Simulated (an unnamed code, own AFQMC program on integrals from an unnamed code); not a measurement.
# AlH4− (singlet): quantum Monte Carlo beside coupled cluster, aug-cc-pVDZ, part 2 of 2

unnamed code, Gaussian basis, and an in-house AFQMC program on its integrals; all values are calculated; aug-cc-pVDZ, frozen cores. Earlier steps stand in the parts before.

## (13) Phaseless AFQMC, single-determinant trial on RHF

It reads the integrals that the CCSD(T) run on this determinant wrote.

On the command line:

```console
> afqmc ham --method phaseless --trial hf --walkers 120 --populations 1 --least-time 40 --time-step 0.005 --steps-per-block 20 --equilibration-blocks 112 --max-blocks 600 --target-error 0.00102 --factor-cut 1e-05 --seed 2948 --taylor-order 6
```

The log of the run:

```text
orbitals 58  electrons 4 4  factors 463 of 605
reference energy -244.23416858 Eh
CCSD correlation -0.14599107 Eh in 10 cycles, weight of the determinant in the CISD state 0.9089
energy of the start -244.234168 Eh
 block  time / (1/Eh)  mean weight  energy / Eh
     1     0.100  1.0012  -244.258232
     2     0.200  1.0002  -244.277216
     3     0.300  1.0020  -244.293942
     4     0.400  1.0014  -244.305897
     5     0.500  1.0006  -244.311865
     6     0.600  0.9999  -244.321368
     7     0.700  0.9996  -244.327815
     8     0.800  1.0009  -244.335064
     9     0.900  1.0003  -244.337473
    10     1.000  1.0004  -244.345598
    15     1.500  1.0002  -244.362321
    29     2.900  0.9987  -244.371523
    43     4.300  1.0007  -244.370550
    57     5.700  0.9995  -244.375514
    71     7.100  1.0011  -244.370419
    85     8.500  1.0021  -244.377840
    99     9.900  1.0007  -244.381005
   113    11.300  1.0014  -244.385432
   127    12.700  1.0008  -244.390179
   141    14.100  1.0007  -244.380403
   155    15.500  1.0004  -244.380001
   169    16.900  1.0015  -244.396120
   183    18.300  0.9996  -244.377752
   197    19.700  0.9996  -244.379895
   211    21.100  0.9994  -244.389021
   225    22.500  1.0000  -244.394201
   239    23.900  0.9994  -244.390408
   253    25.300  0.9997  -244.374220
   267    26.700  0.9991  -244.364466
   281    28.100  1.0014  -244.377955
   295    29.500  0.9997  -244.383017
   309    30.900  1.0011  -244.382172
   323    32.300  1.0004  -244.383512
   337    33.700  1.0003  -244.393515
   351    35.100  0.9991  -244.378350
   365    36.500  1.0008  -244.380288
   379    37.900  0.9988  -244.372050
   393    39.300  0.9996  -244.371792
   407    40.700  0.9989  -244.382110
   421    42.100  1.0002  -244.385918
   435    43.500  1.0003  -244.396620
   449    44.900  0.9996  -244.395427
   463    46.300  1.0003  -244.375885
   477    47.700  0.9997  -244.385044
   491    49.100  1.0012  -244.378160
   505    50.500  1.0001  -244.388882
   519    51.900  0.9992  -244.385136
   533    53.300  1.0002  -244.371666
   547    54.700  1.0013  -244.381276
   561    56.100  1.0002  -244.377120
   575    57.500  1.0007  -244.379511
   589    58.900  1.0002  -244.385505
blocks merged  error / Eh  count
     1  0.000335  480
     2  0.000447  240
     4  0.000585  120
     8  0.000776  60
    16  0.000970  30
    32  0.001190  15
energy -244.382947 +/- 0.000970 Eh
```

Energy -6649.9988 ± 0.0264 eV. Caveats: constraint bias not in the error. The error still grows with block length (0.0211 to 0.0324 eV), so the bar may be too small.

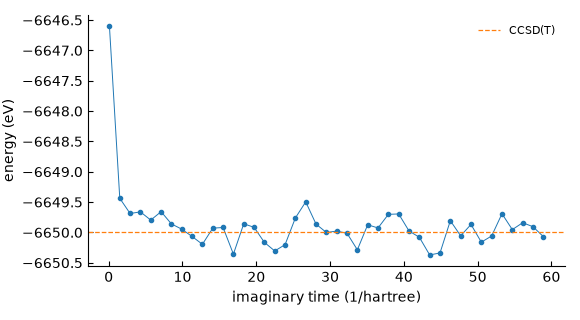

Block energies along the walk.

## (14) Free-projection AFQMC, CISD trial on RHF

It reads the integrals that the CCSD(T) run on this determinant wrote.

On the command line:

```console
> afqmc ham --method free --trial cisd --walkers 60 --time-step 0.03 --max-blocks 80 --target-error 0.00034 --factor-cut 1e-05 --seed 8865 --times 0,0.3,0.6,1.2,1.8,2.4,3.6,4.8,6 --taylor-order 8
```

The log of the run:

```text
orbitals 58  electrons 4 4  factors 463 of 605
reference energy -244.23416858 Eh
CCSD correlation -0.14599107 Eh in 10 cycles, weight of the determinant in the CISD state 0.9089
repeat  energy at the last time / Eh  error
    10  -244.383530  0.000768
    20  -244.383735  0.000569
    30  -244.383487  0.000484
    40  -244.383373  0.000417
    50  -244.383216  0.000369
    60  -244.383436  0.000352
    70  -244.383454  0.000322
time / (1/Eh)  energy / Eh  error  mean overlap
  0.00  -244.380185  0.000089  1.1005
  0.30  -244.381531  0.000092  1.0971
  0.60  -244.382256  0.000084  1.0938
  1.20  -244.382938  0.000096  1.0759
  1.80  -244.383076  0.000131  1.0754
  2.40  -244.383242  0.000141  1.0833
  3.60  -244.383084  0.000185  1.1195
  4.80  -244.383080  0.000207  1.1342
  6.00  -244.383424  0.000316  1.1091
energy -244.383424 +/- 0.000316 Eh
```

Hardware: 1 thread of AMD EPYC 7R43 (Zen 3), shared host.

Energy -6650.0117 ± 0.0086 eV. Caveats: remainder of the start not in the error.

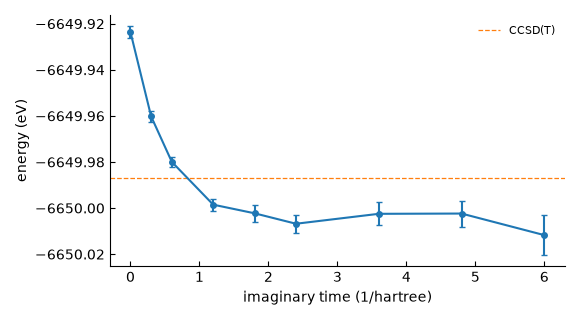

Energy against projection time, with error bars.

## (15) UHF

Contents of in.yaml:

```yaml
crystal:
  periodic: [false, false, false]
  atoms:
    - {symbol: Al, position_ang: [0.000000, 0.000000, 0.000000]}
    - {symbol: H, position_ang: [0.950024, 0.951316, 0.950557]}
    - {symbol: H, position_ang: [-0.953809, -0.947378, 0.950700]}
    - {symbol: H, position_ang: [-0.947451, 0.949943, -0.954490]}
    - {symbol: H, position_ang: [0.951236, -0.953882, -0.946767]}
basis:
  gaussian: {orbitals: aug-cc-pVDZ}
total_charge: -1
magnetization: {spin_polarized: true, initial_magnetization: 0}
hamiltonian: {xc: hf}
output: {orbitals: {seedname: orbitals}}
```

On the command line:

```console
> dft run in.yaml --threads 1 --pin off --events-out ev --progress --plain --max-ram 1843MiB
```

The log of the run:

```text
Functional definition: HF
  name "HF"
  cite "Fock, Z. Phys. 61, 126 (1930) doi:10.1007/BF01340294"
  parent pbe
  exchange = exact_x
  correlation = 0
697 factors; their error is unknown
mean field evaluation 1: about -6645.1473 eV, gradient 6.7e0 eV
mean field evaluation 2: about -6645.6647 eV, gradient 1.7e0 eV
mean field evaluation 4: about -6645.7072 eV, gradient 2.3e-1 eV
mean field evaluation 8: about -6645.9499 eV, gradient 7.7e-5 eV
mean field -6645.94987250 eV, -244.2341530276 hartree, gradient 8.8e-5 eV, S^2 0.000000; 0 other end points of the search recorded, 0 dependent functions left out
reference -6645.94987250 eV, -244.2341530276 hartree; 9, 9 occupied and 54, 54 virtual orbitals, 697 factors
Total energy: -6645.94987250 eV, -244.2341530276 hartree
```

Wall time 0.39 s (1 thread of AMD EPYC 7R43 (Zen 3), shared host); peak memory 0.38 GiB.

From the report: ⟨S²⟩ of the determinant 0.000 (pure singlet: 0.00).

## (16) AFQMC on the ladder

On the RHF determinant, counted from CCSDT(Q) (a yardstick, not exact):

```tsv
level	energy (eV)	from CCSDT(Q) (meV)	statistical error (meV)
HF	-6645.9503	+4056.5	
MP2	-6649.0208	+986.0	
CCSD	-6649.9229	+83.9	
CCSD(T)	-6649.9870	+19.8	
CCSDT(Q)	-6650.0068	0.0	
Phaseless AFQMC, single-determinant trial, step 0.005, 120 walkers	-6649.9988	+8.1	26.4
Free-projection AFQMC, CISD trial, step 0.03, 60 walkers	-6650.0117	-4.9	8.6
```

The functionals' totals stand on their own zeros and serve differences with other points: PBE -6658.179 eV; r2SCAN -6661.495 eV; PBE0 -6659.032 eV; B3LYP -6663.302 eV; wB97M-V -6661.332 eV; B2PLYP -6658.821 eV.

## (17) What came out

This closing draws on all 2 parts.

```
                                                      quantity            value
                                  CCSD(T) on RHF from CCSDT(Q)        +19.8 meV
Phaseless AFQMC, single-determinant trial on RHF from CCSDT(Q)  +8.1 ± 26.4 meV
        Free-projection AFQMC, CISD trial on RHF from CCSDT(Q)   -4.9 ± 8.6 meV
```

Free projection has no constraint; at the last time it gives -4.9 ± 8.6 meV. Error bars are statistical and leave out the constraint, the time step and what remains of the start.
